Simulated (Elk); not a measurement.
## RaF$_{2}$: 6 runs along one coordinate

System: RaF$_{2}$ (3 atoms in the cell).
Method: Kohn-Sham DFT of a periodic cell, PBE, APW+lo with extra local orbitals, no spin polarisation (Elk 11.2.3 (patched build)).

The 6 runs differ only in the geometry, by an even scaling of the cell at fixed fractional positions. The structure derives from an entry of the Crystallography Open Database.

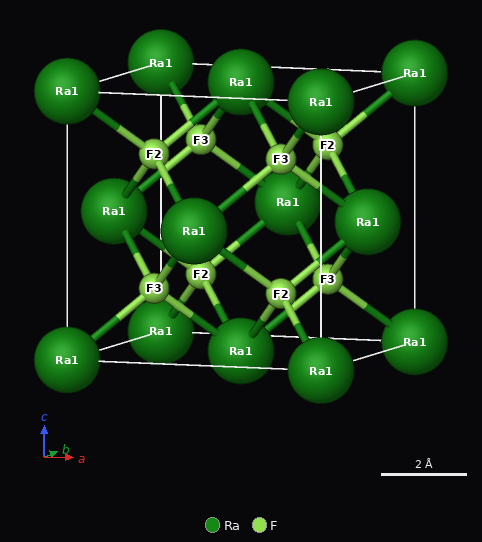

Figure 1. The structure of run 4 (ball-and-stick view of the cell 4 times as large as that of the calculation, set on its symmetry axes, seen slightly off an axis; atoms are numbered from 1 in the order of the input).

## Input file (elk.in) of run 4
```
tasks
  0

xctype
  20

rgkmax
  8.0

gmaxvr
  16.0

lmaxapw
  10

lmaxo
  8

nrmtscf
  1.5

nxlo
  2

lorbcnd
  .true.

nempty
  8

epspot
  1e-06

epsengy
  1e-05

maxscl
  120

stype
  3

swidth
  0.001837466

tforce
  .true.

sppath
  './'

avec
  0.00000000000 6.05673608229 6.05673608229
  6.05673608229 0.00000000000 6.05673608229
  6.05673608229 6.05673608229 0.00000000000

atoms
  2
  'Ra.in'
  1
  0.0000000000 0.0000000000 0.0000000000   0.000 0.000 0.000
  'F.in'
  2
  0.7500000000 0.7500000000 0.7500000000   0.000 0.000 0.000
  0.2500000000 0.2500000000 0.2500000000   0.000 0.000 0.000

ngridk
  7 7 7
```

## Species file Ra.in of run 4
```
 'Ra'                                       : spsymb
 'radium'                                   : spname
  -88.0000                                  : spzn
   411972.7979                              : spmass
  0.213201E-06    2.9300    58.4671    800    : rminsp, rmt, rmaxsp, nrmt
  25                                        : nstsp
   1   0   1   2.00000  T                   : nsp, lsp, ksp, occsp, spcore
   2   0   1   2.00000  T
   2   1   1   2.00000  T
   2   1   2   4.00000  T
   3   0   1   2.00000  T
   3   1   1   2.00000  T
   3   1   2   4.00000  T
   3   2   2   4.00000  T
   3   2   3   6.00000  T
   4   0   1   2.00000  T
   4   1   1   2.00000  T
   4   1   2   4.00000  T
   4   2   2   4.00000  T
   4   2   3   6.00000  T
   4   3   3   6.00000  T
   4   3   4   8.00000  T
   5   0   1   2.00000  T
   5   1   1   2.00000  T
   5   1   2   4.00000  T
   5   2   2   4.00000  F
   5   2   3   6.00000  F
   6   0   1   2.00000  F
   6   1   1   2.00000  F
   6   1   2   4.00000  F
   7   0   1   2.00000  F
   1                                        : apword
    0.1500   0  F                           : apwe0, apwdm, apwve
   0                                        : nlx
   6                                        : nlorb
   0   2                                    : lorbl, lorbord
    0.1500   0  F                           : lorbe0, lorbdm, lorbve
    0.1500   1  F
   1   2                                    : lorbl, lorbord
    0.1500   0  F                           : lorbe0, lorbdm, lorbve
    0.1500   1  F
   2   2                                    : lorbl, lorbord
    0.1500   0  F                           : lorbe0, lorbdm, lorbve
    0.1500   1  F
   2   2                                    : lorbl, lorbord
    0.1500   0  F                           : lorbe0, lorbdm, lorbve
   -2.4469   0  T
   0   2                                    : lorbl, lorbord
    0.1500   0  F                           : lorbe0, lorbdm, lorbve
   -1.2846   0  T
   1   2                                    : lorbl, lorbord
    0.1500   0  F                           : lorbe0, lorbdm, lorbve
   -0.5588   0  T
```

## Species file F.in of run 4
```
 'F'                                        : spsymb
 'fluorine'                                 : spname
  -9.00000                                  : spzn
   34631.97045                              : spmass
  0.666667E-06    1.9500    28.4379    300    : rminsp, rmt, rmaxsp, nrmt
   4                                        : nstsp
   1   0   1   2.00000  T                   : nsp, lsp, ksp, occsp, spcore
   2   0   1   2.00000  F
   2   1   1   2.00000  F
   2   1   2   3.00000  F
   1                                        : apword
    0.1500   0  F                           : apwe0, apwdm, apwve
   0                                        : nlx
   4                                        : nlorb
   0   2                                    : lorbl, lorbord
    0.1500   0  F                           : lorbe0, lorbdm, lorbve
    0.1500   1  F
   1   2                                    : lorbl, lorbord
    0.1500   0  F                           : lorbe0, lorbdm, lorbve
    0.1500   1  F
   0   2                                    : lorbl, lorbord
    0.1500   0  F                           : lorbe0, lorbdm, lorbve
   -1.0894   0  T
   1   2                                    : lorbl, lorbord
    0.1500   0  F                           : lorbe0, lorbdm, lorbve
   -0.4142   0  T
```

Command:
```bash
OMP_NUM_THREADS=4 elk
```

Lattice vectors (Å) and fractional positions of run 4:
```
   0.000000    3.205087    3.205087
   3.205087    0.000000    3.205087
   3.205087    3.205087    0.000000
Ra  0.000000  0.000000  0.000000
F   0.750000  0.750000  0.750000
F   0.250000  0.250000  0.250000
```

Run 3 differs from it as follows:
```diff
-  0.00000000000 6.05673608229 6.05673608229
-  6.05673608229 0.00000000000 6.05673608229
-  6.05673608229 6.05673608229 0.00000000000
+  0.00000000000 6.01688798081 6.01688798081
+  6.01688798081 0.00000000000 6.01688798081
+  6.01688798081 6.01688798081 0.00000000000
```

## Results, with one run withheld

| run | volume per atom (Å³) | free energy per atom, from the lowest run given (meV) | gap on the mesh (eV) |
| --- | --- | --- | --- |
| 1 | 20.659 | 20.00 | 6.24 |
| 2 | 21.089 | 10.27 | 6.17 |
| 3 | 21.519 | ? | ? |
| 4 | 21.950 | 0.70 | 6.02 |
| 5 | 22.380 | 0.00 | 5.95 |
| 6 | 22.810 | 2.42 | 5.88 |

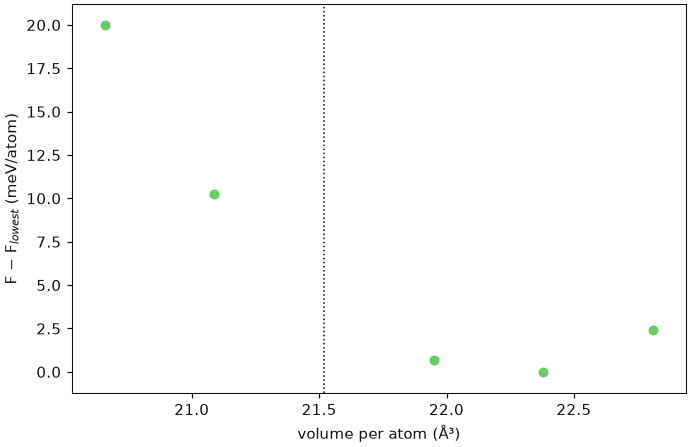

Figure 2. Free energy per atom of the runs given; the dotted line marks run 3.

What should run 3 give?

A cubic polynomial in V^(−2/3) (the Birch–Murnaghan form), fitted to the 5 runs given, misses them by at most 0.13 meV per atom. With x = V^(−2/3) − 0.12833 Å⁻², it reads F = 1.7421 + 1894.8 x + 4.9928e+05 x² − 3.6507e+06 x³ (meV per atom). At run 3 it gives 3.92 meV per atom, and the run itself gives 3.56. The fit has its minimum at 22.234 Å³ per atom, where V d²F/dV² gives 53.2 GPa: the bulk modulus at this level, since symmetry fixes the shape and the positions. The gap on the mesh goes, without turning, from 6.24 eV in run 1 to 5.88 eV in run 6; run 3 has 6.09 eV. These are gaps of this functional on this mesh, which can miss the band edges; they aren't the measured gap.

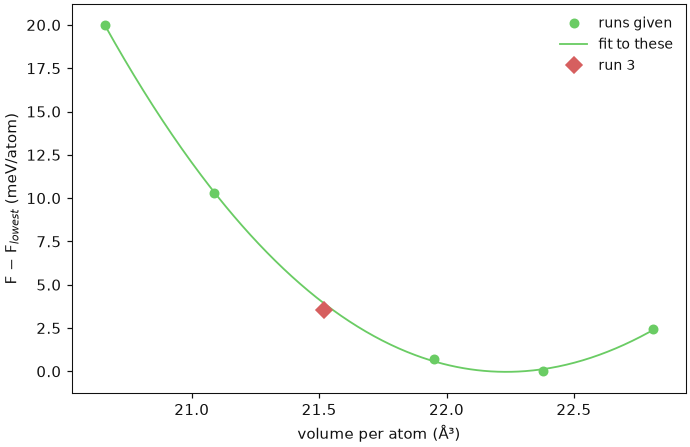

Figure 3. The fit and the withheld run.

## End of the output (run 3)
```
[...]
  species : 1 (Ra)
   atom 1                    :    85.59702070     (  0.1287472151E-04)
  species : 2 (F)
   atom 1                    :    8.944501586     ( -0.9964041081E-06)
   atom 2                    :    8.944501586     ( -0.9964041081E-06)
 total in muffin-tins        :    103.4860239
 total calculated charge     :    106.0003164
 total charge                :    106.0000000
 error                       :   0.3163982616E-03

┌──────────────────────────────┐
│ Self-consistent loop stopped │
└──────────────────────────────┘

Wrote STATE.OUT

Warning : forces can be off the total's slope at a low rgkmax or by a GGA

Forces :
 species :    1 (Ra)
  atom :    1
   Hellmann-Feynman          :     0.00000000   -0.00000000    0.00000000
   IBS                       :    -0.00000000    0.00000000   -0.00000000
   total force               :     0.00000000   -0.00000000    0.00000000
   total magnitude           :     0.00000000
 species :    2 (F)
  atom :    1
   Hellmann-Feynman          :    -0.00000000   -0.00000000   -0.00000000
   IBS                       :     0.00000000    0.00000000    0.00000000
   total force               :     0.00000000   -0.00000000   -0.00000000
   total magnitude           :     0.00000000
  atom :    2
   Hellmann-Feynman          :    -0.00000000    0.00000000    0.00000000
   IBS                       :     0.00000000   -0.00000000   -0.00000000
   total force               :    -0.00000000    0.00000000    0.00000000
   total magnitude           :     0.00000000
```

Warnings of the run: forces can be off the total's slope: 2 to 8 per cent in diamond at rgkmax 7 and under, 4e-4 Ha/bohr in iron by PBE: check them with a larger rgkmax. Spin–orbit coupling is left out, which matters for Ra.

Timing: 6 timed runs behind this (PBE equation of state; inputs of 3 atoms) took 41 to 43 s of wall time each (median 42 s), on 4 threads of Arm Neoverse N1. The hosts were shared with other jobs.
